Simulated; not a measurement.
# H4InO3P: single points with varied inputs

Aim: run H4InO3P under a spread of inputs, and see what each costs and gives.

Computed with an electronic-structure code, Gaussian basis. Level: the settings change from run to run.

## Step 1: The geometry

The geometry comes from an earlier relaxation with PBE0-D4 in a triple-zeta def2 set; it is a stationary point, not always the lowest conformer. In takes a core potential in def2 sets; no spin-orbit term is included.

SMILES `OP(O)[O][InH2]`, 9 atoms, charge 0, spin multiplicity 1.

Atoms are counted from 1 here; the program's logs count them from 0.

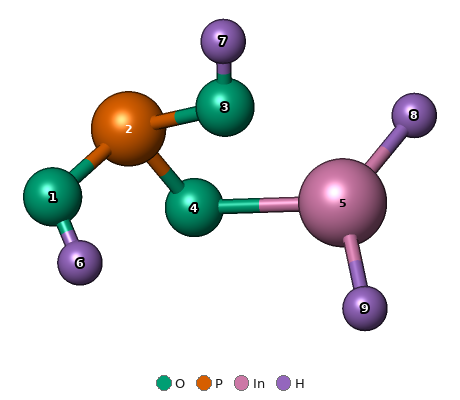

The geometry (oxygen teal, phosphorus orange, indium pink, hydrogen purple); atoms are numbered from 1 in the order of the file.

## Step 2: PBE/def2-TZVPP

Options: finite nuclei.

File in.yaml:

```yaml
crystal:
  periodic: [false, false, false]
  atoms:
    - {symbol: O, position_ang: [-1.075875, 1.662663, 1.243911]}
    - {symbol: P, position_ang: [-0.349891, 1.428931, -0.183537]}
    - {symbol: O, position_ang: [1.003758, 0.437421, 0.331002]}
    - {symbol: O, position_ang: [-1.088823, 0.199222, -0.801151]}
    - {symbol: In, position_ang: [0.231546, -1.442073, -0.789675]}
    - {symbol: H, position_ang: [-1.467150, 0.855395, 1.604461]}
    - {symbol: H, position_ang: [1.838647, 0.909035, 0.408107]}
    - {symbol: H, position_ang: [1.154655, -1.492214, -2.222909]}
    - {symbol: H, position_ang: [-0.246867, -2.558390, 0.409791]}
basis:
  gaussian: {orbitals: def2-TZVPP, nuclear_model: gaussian}
hamiltonian: {xc: {name: PBE}}
output: {forces: true}
```

Command:

```console
$ dft run in.yaml --threads 4 --pin off --events-out ev --progress --plain --max-ram 10444MiB
```

The program printed:

```text
Functional definition: PBE
  name "PBE"
  cite "Perdew, Burke & Ernzerhof, Phys. Rev. Lett. 77, 3865 (1996) doi:10.1103/PhysRevLett.77.3865"
  parent pbe
  parameter kappa = 0.804
  parameter beta = 0.06672455060314922
  exchange = pbe_x(kappa = kappa, mu = beta*pi^2/3)
  correlation = pbe_c(beta = beta)
1364 factors; their error is unknown
mean field evaluation 1: about -20647.7793 eV, gradient 1.0e2 eV
mean field evaluation 2: about -20534.3020 eV, gradient 2.3e2 eV
mean field evaluation 4: about -20661.9281 eV, gradient 3.3e1 eV
mean field evaluation 8: about -20663.7618 eV, gradient 4.9e-1 eV
mean field evaluation 16: about -20663.7434 eV, gradient 2.8e-4 eV
mean field -20663.74339841 eV, -759.3785635032 hartree, gradient 3.7e-5 eV, S^2 0.000000; 0 other end points of the search recorded, 0 dependent functions left out
the calculation of the forces begins
reference -20663.74345889 eV, -759.3785657258 hartree; 32, 32 occupied and 209, 209 virtual orbitals, 1364 factors
Total energy: -20663.74345889 eV, -759.3785657258 hartree
Atom 0 at    -1.075875     1.662663     1.243911 Å, force    -0.135239     0.579316     0.431119 eV/Å
Atom 1 at    -0.349891     1.428931    -0.183537 Å, force     0.238393     0.790882    -0.376579 eV/Å
Atom 2 at     1.003758     0.437421     0.331002 Å, force     0.114411    -0.387958     0.203122 eV/Å
Atom 3 at    -1.088823     0.199222    -0.801151 Å, force    -0.614888    -0.379658    -0.385533 eV/Å
Atom 4 at     0.231546    -1.442073    -0.789675 Å, force     0.145067    -0.338522    -0.079316 eV/Å
Atom 5 at    -1.467150     0.855395     1.604461 Å, force    -0.202740    -0.400514     0.195434 eV/Å
Atom 6 at     1.838647     0.909035     0.408107 Å, force     0.432597     0.223547     0.030576 eV/Å
Atom 7 at     1.154655    -1.492214    -2.222909 Å, force     0.071030     0.004753    -0.121278 eV/Å
Atom 8 at    -0.246867    -2.558390     0.409791 Å, force    -0.048632    -0.091846     0.102453 eV/Å
Dipole moment:     0.420503    -0.355992     0.140202 e Å
```

Run time: 2.6 s. Hardware: 4 threads of Arm Neoverse V1, shared host; peak memory 0.33 GiB.

Largest force 0.908 eV/Å, dipole 2.73 D.

## Step 3: RPBE/ANO-RCC-VTZP

Options: multiplicity 3, atoms shaken by 0.15 Å.

File in.yaml:

```yaml
crystal:
  periodic: [false, false, false]
  atoms:
    - {symbol: O, position_ang: [-0.883414, 1.991316, 1.166777]}
    - {symbol: P, position_ang: [-0.307474, 1.712486, -0.246335]}
    - {symbol: O, position_ang: [0.903606, 0.551074, 0.523586]}
    - {symbol: O, position_ang: [-1.278226, 0.055605, -0.993118]}
    - {symbol: In, position_ang: [0.275224, -1.411237, -0.644373]}
    - {symbol: H, position_ang: [-1.363453, 0.863067, 1.667712]}
    - {symbol: H, position_ang: [1.497158, 0.872586, 0.178144]}
    - {symbol: H, position_ang: [1.162603, -1.506219, -2.114498]}
    - {symbol: H, position_ang: [-0.388256, -2.554368, 0.359814]}
basis:
  gaussian: {orbitals: ANO-RCC-VTZP}
magnetization: {spin_polarized: true, initial_magnetization: 2}
hamiltonian: {xc: {name: RPBE}}
output: {forces: true}
```

Same command.

The program printed:

```text
Functional definition: RPBE
  name "RPBE"
  cite "Hammer, Hansen & Nørskov, Phys. Rev. B 59, 7413 (1999) doi:10.1103/PhysRevB.59.7413"
  cite "Perdew, Burke & Ernzerhof, Phys. Rev. Lett. 77, 3865 (1996) doi:10.1103/PhysRevLett.77.3865"
  parameter kappa = 0.804
  parameter beta = 0.06672455060314922
  exchange = rpbe_x(kappa = kappa, mu = beta*pi^2/3)
  correlation = pbe_c(beta = beta)
1827 factors; their error is unknown
mean field evaluation 1: about -175523.8123 eV, gradient 7.6e1 eV
mean field evaluation 2: about -175265.8427 eV, gradient 2.0e2 eV
mean field evaluation 4: about -175533.5966 eV, gradient 5.0e1 eV
mean field evaluation 8: about -175544.0972 eV, gradient 7.3e0 eV
mean field evaluation 16: about -175544.3682 eV, gradient 1.9e-1 eV
mean field evaluation 32: about -175544.3683 eV, gradient 1.1e-4 eV
mean field evaluation 64: about -175541.4062 eV, gradient 5.8e0 eV
mean field -175544.36829735 eV, -6451.1365466811 hartree, gradient 2.6e-5 eV, S^2 2.011363; 8 other end points of the search recorded, 0 dependent functions left out
the calculation of the forces begins
reference -175544.36839054 eV, -6451.1365501059 hartree; 47, 45 occupied and 201, 203 virtual orbitals, 1827 factors
Total energy: -175544.36839054 eV, -6451.1365501059 hartree
Relativity: scalar
Atom 0 at    -0.883414     1.991316     1.166777 Å, force    -1.793824    -0.919871     1.207521 eV/Å
Atom 1 at    -0.307474     1.712486    -0.246335 Å, force     0.139615    -0.690038     0.195221 eV/Å
Atom 2 at     0.903606     0.551074     0.523586 Å, force   -17.841202    -9.409685     8.617049 eV/Å
Atom 3 at    -1.278226     0.055605    -0.993118 Å, force     0.129978     0.247205     0.298363 eV/Å
Atom 4 at     0.275224    -1.411237    -0.644373 Å, force    -0.082372     0.306807    -0.657049 eV/Å
Atom 5 at    -1.363453     0.863067     1.667712 Å, force     0.209383     1.614649    -0.439470 eV/Å
Atom 6 at     1.497158     0.872586     0.178144 Å, force    19.242510     9.222105    -9.905398 eV/Å
Atom 7 at     1.162603    -1.506219    -2.114498 Å, force     0.240312     0.098192     0.022596 eV/Å
Atom 8 at    -0.388256    -2.554368     0.359814 Å, force    -0.244399    -0.469364     0.661168 eV/Å
Dipole moment:     0.553542    -0.348821    -0.272969 e Å
```

Run time: 35 s. Hardware: 4 threads of Arm Neoverse V1, shared host; peak memory 0.95 GiB.

Largest force 23.525 eV/Å, dipole 3.41 D, ⟨S²⟩ 2.011.

## Step 4: wB97X/def2-SVPD

File in.yaml:

```yaml
crystal:
  periodic: [false, false, false]
  atoms:
    - {symbol: O, position_ang: [-1.075875, 1.662663, 1.243911]}
    - {symbol: P, position_ang: [-0.349891, 1.428931, -0.183537]}
    - {symbol: O, position_ang: [1.003758, 0.437421, 0.331002]}
    - {symbol: O, position_ang: [-1.088823, 0.199222, -0.801151]}
    - {symbol: In, position_ang: [0.231546, -1.442073, -0.789675]}
    - {symbol: H, position_ang: [-1.467150, 0.855395, 1.604461]}
    - {symbol: H, position_ang: [1.838647, 0.909035, 0.408107]}
    - {symbol: H, position_ang: [1.154655, -1.492214, -2.222909]}
    - {symbol: H, position_ang: [-0.246867, -2.558390, 0.409791]}
basis:
  gaussian: {orbitals: def2-SVPD}
hamiltonian: {xc: {name: wB97X}}
output: {forces: true}
```

Same command.

The program printed:

```text
Functional definition: wB97X
  name "wB97X"
  cite "Chai & Head-Gordon, J. Chem. Phys. 128, 084106 (2008) doi:10.1063/1.2834918"
  cite "Becke, J. Chem. Phys. 107, 8554 (1997) doi:10.1063/1.475007"
  parameter omega = 0.3/bohr
  parameter cx = 0.157706
  parameter cx1 = 0.726479
  parameter cx2 = 1.04760
  parameter cx3 = -5.70635
  parameter cx4 = 13.2794
  parameter css1 = -4.33879
  parameter css2 = 18.2308
  parameter css3 = -31.7430
  parameter css4 = 17.2901
  parameter cos1 = 2.37031
  parameter cos2 = -11.3995
  parameter cos3 = 6.58405
  parameter cos4 = -3.78132
  # The coefficients of nought are those of the uniform gas.
  exchange = spin_sum(e_x_unif_sr(omega)*poly(b97_u_x, 1 - cx, cx1, cx2, cx3, cx4)) + cx*exact_x_sr(omega)
      + exact_x_lr(omega)
  correlation = spin_sum(e_c_pw_same_spin*poly(b97_u_same, 1, css1, css2, css3, css4))
      + integral(e_c_pw_opposite_spin*poly(b97_u_opposite, 1, cos1, cos2, cos3, cos4))
1620 factors; integrals over basis functions are off by at most 1.1e-3 eV
540 factors; integrals over basis functions are off by at most 1.1e-5 eV
mean field evaluation 1: about -20653.7175 eV, gradient 7.3e1 eV
mean field evaluation 2: about -20650.6829 eV, gradient 8.5e1 eV
mean field evaluation 4: about -20662.9722 eV, gradient 4.2e0 eV
mean field evaluation 8: about -20663.0361 eV, gradient 1.5e-1 eV
mean field evaluation 16: about -20663.0362 eV, gradient 9.3e-5 eV
mean field -20663.03620641 eV, -759.3525746766 hartree, gradient 3.6e-5 eV, S^2 0.000000; 0 other end points of the search recorded, 0 dependent functions left out
the calculation of the forces begins
reference -20663.03615790 eV, -759.3525728939 hartree; 32, 32 occupied and 125, 125 virtual orbitals, 1620 factors
Total energy: -20663.03615790 eV, -759.3525728939 hartree
Atom 0 at    -1.075875     1.662663     1.243911 Å, force    -0.408601     0.001190     0.814123 eV/Å
Atom 1 at    -0.349891     1.428931    -0.183537 Å, force     0.479419     1.304579    -0.672564 eV/Å
Atom 2 at     1.003758     0.437421     0.331002 Å, force     0.423446    -0.208393     0.178026 eV/Å
Atom 3 at    -1.088823     0.199222    -0.801151 Å, force    -0.651925    -0.663337    -0.371984 eV/Å
Atom 4 at     0.231546    -1.442073    -0.789675 Å, force     0.126127    -0.365907    -0.043156 eV/Å
Atom 5 at    -1.467150     0.855395     1.604461 Å, force    -0.045391     0.024758     0.070685 eV/Å
Atom 6 at     1.838647     0.909035     0.408107 Å, force     0.049397    -0.045395     0.038262 eV/Å
Atom 7 at     1.154655    -1.492214    -2.222909 Å, force     0.019225    -0.019449    -0.020341 eV/Å
Atom 8 at    -0.246867    -2.558390     0.409791 Å, force     0.008302    -0.028046     0.006949 eV/Å
Dipole moment:     0.462230    -0.393991     0.125799 e Å
```

Run time: 7.5 s. Hardware: 4 threads of Arm Neoverse V1, shared host; peak memory 0.62 GiB.

Largest force 1.544 eV/Å, dipole 2.98 D.

## Step 5: PBEsol/ANO-RCC-VTZP

Options: unrestricted orbitals, D3(BJ) dispersion.

in.yaml, as its differences from that of step 4:

```diff
@@ -13,4 +13,4 @@
 basis:
-  gaussian: {orbitals: def2-SVPD}
-hamiltonian: {xc: {name: wB97X}}
-output: {forces: true}
+  gaussian: {orbitals: ANO-RCC-VTZP}
+magnetization: {spin_polarized: true, initial_magnetization: 0}
+hamiltonian: {xc: {name: PBEsol}, dispersion: d3bj}
```

Same command.

The program printed:

```text
Functional definition: PBEsol
  name "PBEsol"
  cite "Perdew et al., Phys. Rev. Lett. 100, 136406 (2008) doi:10.1103/PhysRevLett.100.136406"
  cite "Perdew, Burke & Ernzerhof, Phys. Rev. Lett. 77, 3865 (1996) doi:10.1103/PhysRevLett.77.3865"
  parent pbesol
  exchange = pbesol_x
  correlation = pbesol_c
1827 factors; their error is unknown
mean field evaluation 1: about -175406.7752 eV, gradient 6.9e1 eV
mean field evaluation 2: about -175287.7526 eV, gradient 1.7e2 eV
mean field evaluation 4: about -175420.1425 eV, gradient 2.4e1 eV
mean field evaluation 8: about -175422.0763 eV, gradient 3.8e-1 eV
mean field evaluation 16: about -175422.0158 eV, gradient 2.2e-4 eV
mean field -175422.01579702 eV, -6446.6401752276 hartree, gradient 6.1e-5 eV, S^2 0.000000; 0 other end points of the search recorded, 0 dependent functions left out
reference -175422.01589045 eV, -6446.6401786612 hartree; 46, 46 occupied and 202, 202 virtual orbitals, 1827 factors
Total energy: -175422.10541741 eV, -6446.6434687160 hartree
Relativity: scalar
```

Wall time 11 s (4 threads of Arm Neoverse V1, shared host); peak memory 0.62 GiB.

⟨S²⟩ 0.000.

## Step 6: LC-wPBE/def2-SVPD

Options: a grid of angular degree 23, the search for lower states set to full.

in.yaml, as its differences from that of step 5:

```diff
@@ -13,4 +13,4 @@
 basis:
-  gaussian: {orbitals: ANO-RCC-VTZP}
-magnetization: {spin_polarized: true, initial_magnetization: 0}
-hamiltonian: {xc: {name: PBEsol}, dispersion: d3bj}
+  gaussian: {orbitals: def2-SVPD, final_grid: {core_spheres: 8, valence_spheres: 7, degree: 23}}
+hamiltonian: {xc: {name: LC-wPBE}}
+scf: {lower_state_search: full}
```

Launched as before.

The program printed:

```text
Functional definition: LC-wPBE
  name "LC-wPBE"
  cite "Vydrov & Scuseria, J. Chem. Phys. 125, 234109 (2006) doi:10.1063/1.2409292"
  cite "Heyd & Scuseria, J. Chem. Phys. 120, 7274 (2004) doi:10.1063/1.1668634"
  cite "Ernzerhof & Perdew, J. Chem. Phys. 109, 3313 (1998) doi:10.1063/1.476928"
  cite "Perdew, Burke & Ernzerhof, Phys. Rev. Lett. 77, 3865 (1996) doi:10.1103/PhysRevLett.77.3865"
  parent pbe
  parameter omega = 0.4/bohr
  exchange = pbe_x_sr(omega) + exact_x_lr(omega)
  correlation = pbe_c
1397 factors; their error is unknown
669 factors; integrals over basis functions are off by at most 2.4e-5 eV
mean field evaluation 1: about -20649.0793 eV, gradient 7.3e1 eV
mean field evaluation 2: about -20646.7758 eV, gradient 8.3e1 eV
mean field evaluation 4: about -20658.2480 eV, gradient 4.2e0 eV
mean field evaluation 8: about -20658.2744 eV, gradient 9.5e-2 eV
mean field evaluation 16: about -20658.2269 eV, gradient 5.2e-5 eV
mean field -20658.22689289 eV, -759.1758356647 hartree, gradient 5.2e-5 eV, S^2 0.000000; 0 other end points of the search recorded, 0 dependent functions left out
reference -20658.22689290 eV, -759.1758356650 hartree; 32, 32 occupied and 125, 125 virtual orbitals, 1397 factors
Total energy: -20658.22689290 eV, -759.1758356650 hartree
```

It took 1.7 s on 4 threads of Arm Neoverse V1, shared host; peak memory 0.32 GiB.

## Step 7: B97M-V/x2c-TZVPPall

Set apart from the defaults: charge -1, multiplicity 2, restricted open-shell orbitals.

in.yaml, as its differences from that of step 6:

```diff
@@ -13,4 +13,5 @@
 basis:
-  gaussian: {orbitals: def2-SVPD, final_grid: {core_spheres: 8, valence_spheres: 7, degree: 23}}
-hamiltonian: {xc: {name: LC-wPBE}}
-scf: {lower_state_search: full}
+  gaussian: {orbitals: x2c-TZVPPall}
+total_charge: -1
+magnetization: {spin_polarized: false, initial_magnetization: 1}
+hamiltonian: {xc: {name: B97M-V}}
```

Same command.

The program printed:

```text
Functional definition: B97M-V
  name "B97M-V"
  cite "Mardirossian & Head-Gordon, J. Chem. Phys. 142, 074111 (2015) doi:10.1063/1.4907719"
  cite "Becke, J. Chem. Phys. 107, 8554 (1997) doi:10.1063/1.475007"
  cite "Vydrov & Van Voorhis, J. Chem. Phys. 133, 244103 (2010) doi:10.1063/1.3521275"
  # Of w^i u^j: cxij and so on, Table III.
  parameter cx00 = 1.000
  parameter cx01 = 1.308
  parameter cx02 = 1.901
  parameter cx10 = 0.416
  parameter cx11 = 3.070
  parameter css00 = 1.000
  parameter css02 = -1.855
  parameter css10 = -5.668
  parameter css32 = -20.497
  parameter css42 = -20.364
  parameter cos00 = 1.000
  parameter cos01 = 1.573
  parameter cos03 = -6.298
  parameter cos10 = 2.535
  parameter cos32 = -6.427
  parameter b = 6.0
  parameter c = 0.01
  gx(w, u) = cx00 + cx01*u + cx02*u^2 + (cx10 + cx11*u)*w
  gss(w, u) = css00 + css02*u^2 + css10*w + (css32*w^3 + css42*w^4)*u^2
  gos(w, u) = cos00 + cos01*u + cos03*u^3 + cos10*w + cos32*w^3*u^2
  exchange = spin_sum(e_x_unif_s*gx(b97_w, b97_u_x))
  correlation = spin_sum(e_c_pw_mod_same_spin*gss(b97_w, b97_u_same))
      + integral(e_c_pw_mod_opposite_spin*gos(b97_w_opposite, b97_u_opposite)) + vv10(b, c)
1536 factors; their error is unknown
mean field evaluation 1: about -175520.5238 eV, gradient 5.7e1 eV
mean field evaluation 2: about -175505.5257 eV, gradient 1.0e2 eV
mean field evaluation 4: about -175526.3670 eV, gradient 7.3e0 eV
mean field evaluation 8: about -175526.4701 eV, gradient 1.1e-1 eV
mean field evaluation 16: about -175526.4596 eV, gradient 8.1e-4 eV
mean field evaluation 32: about -175525.5226 eV, gradient 2.1e0 eV
mean field -175526.45955710 eV, -6450.4784126158 hartree, gradient 2.6e-5 eV, S^2 0.750000; 4 other end points of the search recorded, 0 dependent functions left out
reference -175526.45962677 eV, -6450.4784151763 hartree; 47, 46 occupied and 204, 205 virtual orbitals, 1536 factors
Total energy: -175526.45962677 eV, -6450.4784151763 hartree
Relativity: scalar
```

It took 29 s on 4 threads of Arm Neoverse V1, shared host; peak memory 0.77 GiB.

## Step 8: SVWN5/STO-3G

Options: a point charge of 2.00 e beside it.

in.yaml, as its differences from that of step 7:

```diff
@@ -13,5 +13,4 @@
 basis:
-  gaussian: {orbitals: x2c-TZVPPall}
-total_charge: -1
-magnetization: {spin_polarized: false, initial_magnetization: 1}
-hamiltonian: {xc: {name: B97M-V}}
+  gaussian: {orbitals: STO-3G, point_charges: [{charge: 2.00, position_ang: [4.928, -0.933, -0.601]}]}
+hamiltonian: {xc: {name: SVWN5}}
+output: {forces: true}
```

Launched as before.

The program printed:

```text
Functional definition: SVWN5
  name "SVWN5"
  cite "Dirac, Proc. Camb. Phil. Soc. 26, 376 (1930) doi:10.1017/S0305004100016108"
  cite "Slater, Phys. Rev. 81, 385 (1951) doi:10.1103/PhysRev.81.385"
  cite "Vosko, Wilk & Nusair, Can. J. Phys. 58, 1200 (1980) doi:10.1139/p80-159"
  exchange = slater_x
  correlation = vwn5_c
746 factors; integrals over basis functions are off by at most 3.6e-5 eV
mean field evaluation 1: about -169759.4784 eV, gradient 3.9e1 eV
mean field evaluation 2: about -169718.3445 eV, gradient 1.2e2 eV
mean field evaluation 4: about -169764.6244 eV, gradient 1.0e1 eV
mean field evaluation 8: about -169764.9972 eV, gradient 2.7e-1 eV
mean field evaluation 16: about -169764.9041 eV, gradient 5.2e-5 eV
mean field -169764.90414124 eV, -6238.7451564055 hartree, gradient 5.3e-5 eV, S^2 0.000000; 0 other end points of the search recorded, 0 dependent functions left out
the calculation of the forces begins
reference -169764.90416347 eV, -6238.7451572225 hartree; 46, 46 occupied and 9, 9 virtual orbitals, 746 factors
Total energy: -169764.90416347 eV, -6238.7451572225 hartree
Atom 0 at    -1.075875     1.662663     1.243911 Å, force     0.276746     3.224700     1.207728 eV/Å
Atom 1 at    -0.349891     1.428931    -0.183537 Å, force     1.448115     5.140127    -1.974830 eV/Å
Atom 2 at     1.003758     0.437421     0.331002 Å, force    -1.966829    -4.706194     0.038774 eV/Å
Atom 3 at    -1.088823     0.199222    -0.801151 Å, force    -0.865136    -5.127642    -1.224550 eV/Å
Atom 4 at     0.231546    -1.442073    -0.789675 Å, force    -0.355529     0.843163     0.227647 eV/Å
Atom 5 at    -1.467150     0.855395     1.604461 Å, force    -1.475489    -3.118855     1.119270 eV/Å
Atom 6 at     1.838647     0.909035     0.408107 Å, force     3.135379     1.923569     0.164373 eV/Å
Atom 7 at     1.154655    -1.492214    -2.222909 Å, force    -1.053212     0.285787     2.333570 eV/Å
Atom 8 at    -0.246867    -2.558390     0.409791 Å, force     0.841805     1.699203    -1.766951 eV/Å
Dipole moment:    -0.038935     0.147006     0.206833 e Å
```

Wall time 0.75 s (4 threads of Arm Neoverse V1, shared host).

Largest force 5.694 eV/Å, dipole 1.23 D.

## Step 9: All runs side by side

| level | charge | multiplicity | geometry | functions | energy (eV) | time |
| --- | --- | --- | --- | --- | --- | --- |
| PBE/def2-TZVPP | 0 | 1 | relaxed | 241 | -20663.743 | 2.6 s |
| RPBE/ANO-RCC-VTZP | 0 | 3 | shaken | 248 | -175544.368 | 35 s |
| wB97X/def2-SVPD | 0 | 1 | relaxed | 157 | -20663.036 | 7.5 s |
| PBEsol/ANO-RCC-VTZP | 0 | 1 | relaxed | 248 | -175422.105 | 11 s |
| LC-wPBE/def2-SVPD | 0 | 1 | relaxed | 157 | -20658.227 | 1.7 s |
| B97M-V/x2c-TZVPPall | -1 | 2 | relaxed | 251 | -175526.460 | 29 s |
| SVWN5/STO-3G | 0 | 1 | relaxed, point charge | 55 | -169764.904 | 0.75 s |

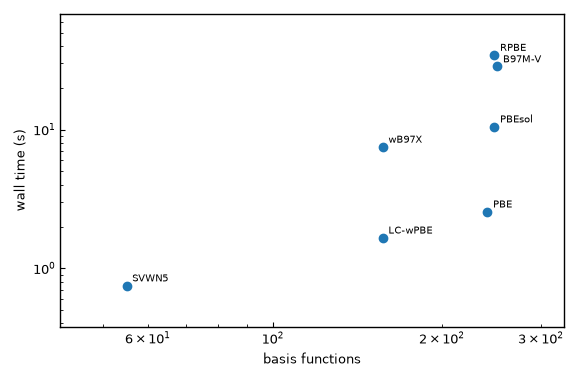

Wall time against the number of basis functions (shared host).

## Step 10: Results

```
                                         quantity                    value
                                             runs                        7
                                         quickest     SVWN5/STO-3G, 0.75 s
                                          slowest  RPBE/ANO-RCC-VTZP, 35 s
spread of total energies, same state and geometry              154763.9 eV
                  dipole, same state and geometry           2.73 to 2.98 D
```

**Reading.** Run time spans a factor of 46, from SVWN5/STO-3G to RPBE/ANO-RCC-VTZP. The jobs differ in tasks and options as well as level. The totals spread over 154764 eV; they can't be compared across methods or bases. Some of these runs are scalar-relativistic and others not, which shifts the totals of all-electron atoms past neon by several eV an atom and more; core potentials, where a basis has them, take the core out of the total altogether. At the PBE0-D4/def2-TZVP geometry and in the same state, the sound runs without point charges leave forces up to 1.54 eV/Å (wB97X/def2-SVPD).
